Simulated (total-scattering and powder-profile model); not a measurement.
# Li₂FeSiO₄ on a powder diffractometer, simulated

Li₂FeSiO₄ (space group Pmn2₁, No. 31), a = 6.278 Å, b = 5.351 Å and c = 4.972 Å. The scan is simulated, not measured: kinematic lines for Cu Kα₁ radiation, an instrument's peak width, crystallites of 60 nm and a microstrain of 0.02 %, a background and counting noise; each point is the mean of six steps.

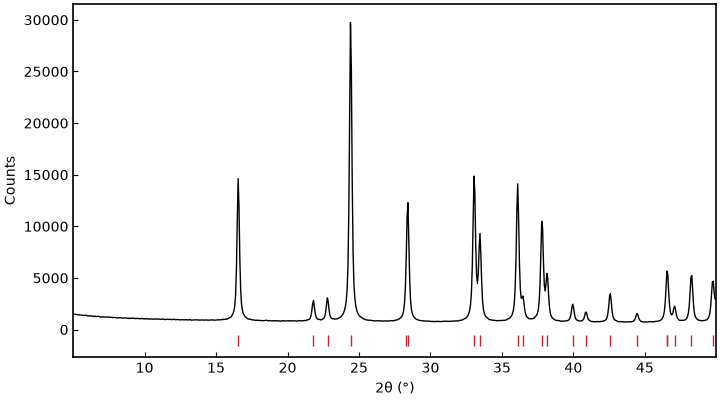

The ticks mark the lines that reach 0.4 % of the strongest. Of the 20 that reach 3 % of the strongest, 19 form maxima of their own and one merges with a neighbour. The highest peak, at 24.42°, is (011) with d = 3.643 Å.
